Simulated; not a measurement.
# Single-point calculation of LiF

System: LiF (Fm-3m, 2 atoms in the cell).
Method: DFT LDA, scalar-relativistic, plane waves, PAW, no spin polarisation.

The structure derives from a Materials Project entry. It belongs to a series of runs on one base structure; here: input drawn at random. Figures and captions count atoms from 1; the log counts them from 0 in places.

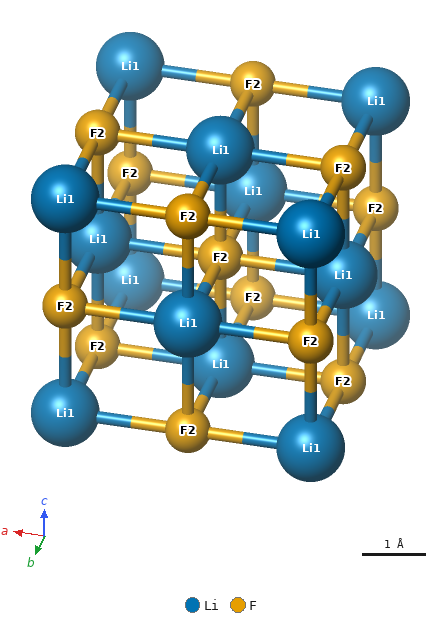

Fig. 1: The input geometry (ball-and-stick view of the cell 4 times as large as that of the calculation, set on its symmetry axes, seen at an oblique angle; atoms are numbered from 1 in the order of the input).

## The input
```yaml
crystal:
  lattice:
    - [0.0, 2.0417135738, 2.0417135738]
    - [2.0417135738, 0.0, 2.0417135738]
    - [2.0417135738, 2.0417135738, 0.0]
  atoms:
    - { symbol: Li, position: [0.0, 0.0, 0.0] }
    - { symbol: F, position: [0.5, 0.5, 0.5] }
basis:
  ecutwfc: 420
kpoints:
  mp_grid: { grid: [10, 10, 10] }
hamiltonian:
  xc: pw92
scf:
  occupations: { method: gaussian, width: 0.1 }
output:
  forces: true
  stress: true
  eigenvalues: true
```

Launched with:
```bash
dft run input.yaml --threads 1 --pin off --max-ram 1331MiB --backend cpu --events-out ev --progress --plain --runs-dir out
```

## What the program printed
```
Engine: dft, x86_64-unknown-linux-gnu
Pseudopotentials: kind: paw
Pseudopotential: Li, paw, valence charge 3, recommended cutoff 420 eV (normal), Li.paw
Pseudopotential: F, paw, valence charge 7, recommended cutoff 420 eV (normal), F.paw
Functional definition: SPW92
  exchange = slater_x
  correlation = pw_c
Crystal: 2 atoms, lattice volume = 17.022 Å³
Basis set: ecut = 420 eV, 331 PW (Γ)
Bands: 9, of which v1, the nominal top of the filled ones, is band 5 counted from 1 (4 counted from 0)
Symmetry: 48 space group operations
Space group: Fm-3m (ITA 225), of the structure as read, at distance tolerance 2.6e-5 Å
k-points: 47 of 1000
Non-local potential: Li, projectors of the file, l = 0: 3, l = 1: 2, l = 2: 1
Non-local potential: F, projectors of the file, l = 0: 2, l = 1: 2, l = 2: 1
PAW form: soft (Blöchl's): semilocal exchange-correlation on the pseudo side does not see the compensation charge
PAW frozen core: F, regenerated for the run's functional, and the local potential with it (the file was generated under x = pbe(κ = 0.804, μ = 0.2195149727645171), c = pbe(β = 0.06672455060314922))
PAW one-centre angular grid: Li, 110 points (default); XC on 64 Gauss nodes
PAW one-centre angular grid: F, 110 points (default); XC on 64 Gauss nodes
Initial density: superposition of atomic densities (neutral atoms: chi_scale 0, normalization atom), corrected by the library's trained network
Initial wavefunctions: pseudopotential atomic-orbital guess
Functional: x = slater, c = lda
SCF iter   1: F=—  HF=-998.654350 eV  |F-HF|=—  |Δ(HF+E_count)|=         —  Δρ=2.09e-2  dr2=5.13e-2  ethr=1.77e-3  ⟨swp⟩=4.1  Hψ=2549  notcnv=0
preconditioner: auto → none  [insulator: Δε(μ)=8.258 eV  Ē_g=21.564 eV  σ=0.100 eV  W_gap=1.00  n_scr=0 (ndim 8)  ℏωp=25.5 eV  f_vac=0.000  D(μ)=0.00/eV (n_scr^D=0)  ε∞_Penn≈2.4]
SCF iter   2: F=—  HF=-998.637585 eV  |F-HF|=—  |Δ(HF+E_count)|=   1.68e-2  Δρ=1.05e-2  dr2=7.87e-3  ethr=5.13e-4  ⟨swp⟩=2.9  Hψ=1164  notcnv=0
SCF iter   3: F=—  HF=-998.634358 eV  |F-HF|=—  |Δ(HF+E_count)|=   3.23e-3  Δρ=1.99e-3  dr2=3.40e-4  ethr=7.87e-5  ⟨swp⟩=2.6  Hψ=721  notcnv=0
SCF iter   4: F=—  HF=-998.633966 eV  |F-HF|=—  |Δ(HF+E_count)|=   3.92e-4  Δρ=2.82e-4  dr2=6.34e-6  ethr=3.40e-6  ⟨swp⟩=2.0  Hψ=470  notcnv=0
SCF iter   5: F=—  HF=-998.633960 eV  |F-HF|=—  |Δ(HF+E_count)|=   5.90e-6  Δρ=1.85e-5  dr2=4.66e-8  ethr=6.34e-8  ⟨swp⟩=2.0  Hψ=470  notcnv=0
SCF iter   6: F=-998.633960 eV  HF=-998.633960 eV  |F-HF|=1.17e-11  |Δ(HF+E_count)|=   2.04e-8  Δρ=7.09e-7  dr2=3.09e-11  ethr=4.66e-10  ⟨swp⟩=1.7  Hψ=1282  notcnv=0
SCF 1 converged in 6 iterations: F = -998.633960 eV  dr2 = 3.09e-11
  greatest PAW one-centre occupation: 1.000 electrons in one spin orbital (limit 2), on the Li atom at site 0 (counted from 0), in its partial waves of l = 0
SCF converged after 6 iterations
Free energy (F): -998.633960 eV
Harris-Foulkes:  -998.633960 eV  (|F-HF|=1.17e-11)
Internal energy: -998.633960 eV  (E = F + TS)
E sigma→0 (E₀):  -998.633960 eV
Fermi energy:    4.503615 eV
--- Per-component energies (eV) ---
  E_band       = -121.745517
  E_kinetic    = 227.996598
  E_local      = -650.826515  (includes V_loc(G=0)·N_el)
  E_nonlocal   = 42.787648
  E_hartree    = 226.383067
  E_xc         = -89.403449
  E_vxc        = -115.849604  (∫ρ·V_xc dr)
  E_paw        = -206.119365  (= ΣΔE_a)
  E_vpaw       = -78.622002  (= ΣTr[D̂ρ^β])
  E_aug_tail   = 0.002188  (compensation charges beyond the density's cutoff)
  E_ewald      = -549.567384
  E_core_change = 0.113252  (= ΣΔE_core)
  E_smearing   = -0.000000  (= −TS)
  E_closure    = 0.000000  (closes the sum)
  Σ components = -998.633960   (vs F -998.633960, Δ=0.00e0)
--- Forces (eV/Å), atoms counted from 1 ---
  atom   1  Li    -0.00000000    -0.00000000    -0.00000000
  atom   2  F      0.00000000    -0.00000000     0.00000000
  max |Σ_I F_I| component: 3.95e-29 eV/Å
--- Stress (GPa, compression-positive) ---
       -8.618666       0.000000       0.000000
       -0.000000      -8.618666       0.000000
       -0.000000       0.000000      -8.618666
  P = ⅓ Tr σ = -8.6187 GPa (-86.187 kbar)
--- Band table (eV; the first three rows and the last of 47) ---
  k-point 0: bands = ["-39.5304", "-19.2113", "0.2600", "0.2600", "0.2600", "8.7452", "23.1932", "23.1932", "23.1932"]
  k-point 1: bands = ["-39.5249", "-19.1742", "-0.0226", "0.2381", "0.2381", "9.0330", "20.7174", "22.0527", "22.0527"]
  k-point 2: bands = ["-39.5105", "-19.0746", "-0.6957", "0.1821", "0.1821", "9.6755", "18.3013", "20.6181", "20.6181"]
  k-point 46: bands = ["-39.4569", "-18.5648", "-2.0548", "-1.4529", "-0.5298", "14.4553", "14.8051", "16.9059", "18.7293"]
```

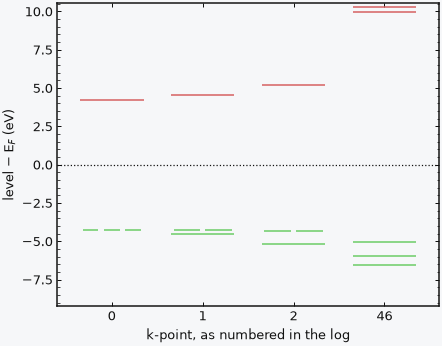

Fig. 2: Kohn–Sham levels near the Fermi level (dotted) at the few k-points that the log prints; levels within 0.02 eV of each other stand side by side. Among these points the highest filled and lowest empty levels are 8.49 eV apart, which is the gap on the mesh.

## Results in brief

```json
{"quantity": "outcome", "value": "converged"}
{"quantity": "space group (tolerance 0.01 Å)", "value": "Fm-3m (225)"}
{"quantity": "electrons treated", "value": "10"}
{"quantity": "free energy", "value": "−998.6340 eV"}
{"quantity": "Fermi energy", "value": "4.504 eV"}
{"quantity": "gap on the k-point mesh", "value": "8.49 eV"}
{"quantity": "pressure", "value": "−8.62 GPa"}
{"quantity": "largest force (length of the vector)", "value": "under 0.001 eV/Å"}
{"quantity": "hardware", "value": "1 thread of an x86-64 CPU, shared host"}
{"quantity": "wall time", "value": "1.7 s"}
{"quantity": "peak memory", "value": "0.27 GiB"}
```

## Notes

The cell is under a tension of 8.6 GPa at this level, so it is not at its equilibrium volume.
